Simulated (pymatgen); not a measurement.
# Site occupancy in a powder pattern: In for Fe in Na₂Fe₂F₇

Na₂Fe₂F₇, orthorhombic, space group Imm2 (No. 44); a = 7.376 Å, b = 10.724 Å and c = 7.675 Å (computed by DFT). Kinematic patterns for Cu Kα radiation (1.5418 Å), with 20 %, 40 % and 50 % of the Fe atoms replaced at random by In. Each pattern is scaled to its strongest line.

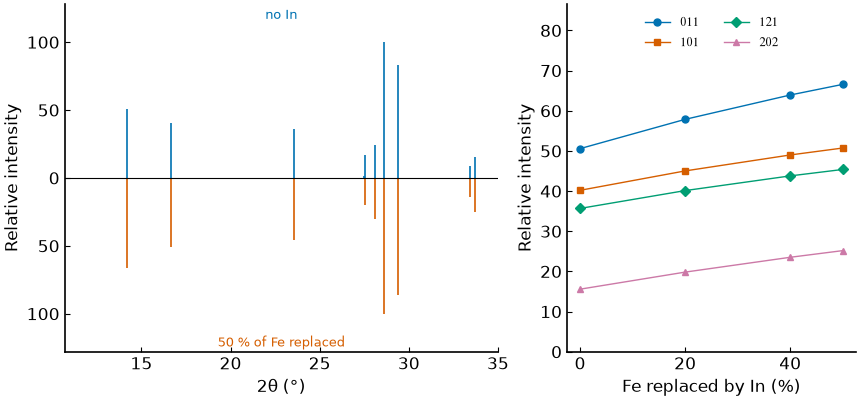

(011) at 14.19° changes most, from 51 % of the strongest line to 67 %. In has 49 electrons, Fe 26, so the site scatters X-rays more strongly, and lines in which it adds to or cancels the other atoms grow or fade. The cell was kept fixed, so the lines stay where they are; in a real solid solution the lattice constants would change too and shift them. The run says nothing on whether this crystal structure is the stable one.

Run times and hardware (pymatgen, X-ray powder pattern, Na2Fe2F7): 4 runs, 2.3 to 4 s each, on 1 thread of Arm Neoverse N1, shared host.
